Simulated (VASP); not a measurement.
# The band structure of Al₂O₃ by LDA, PBE and r²SCAN

Corundum (Al₂O₃), trigonal, space group R3̄c (No. 167), a = 4.760 Å and c = 12.996 Å. The same cell and path were run with LDA, PBE and r²SCAN in VASP. Each set has its zero at its own valence-band top.

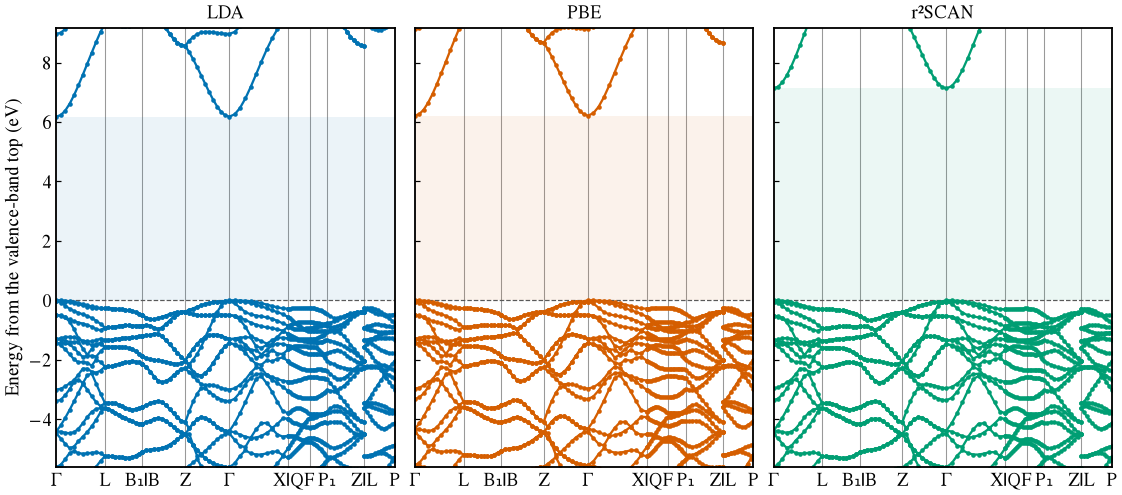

| functional | gap on the path (eV) | smallest vertical gap (eV) | valence top | conduction bottom |
| --- | --- | --- | --- | --- |
| LDA | 6.18 | 6.18 | Γ | Γ |
| PBE | 6.21 | 6.21 | Γ | Γ |
| r²SCAN | 7.13 | 7.13 | Γ | Γ |

r²SCAN gives the widest gap on this path, 7.13 eV, and LDA the narrowest, 6.18 eV: 0.95 eV apart. Both band edges stay at the same points.

Values given without a source come from calculations.

Run times and hardware (VASP, SCF and bands, Al2O3, 10 atoms, k-mesh 4×4×4, cutoff 520 eV), all on 8 MPI ranks of AMD EPYC 7R43 (Zen 3), shared host:

| level | wall time |
| --- | --- |
| LDA | 58 s |
| PBE | 66 s |
| r2SCAN | 3.8 min |
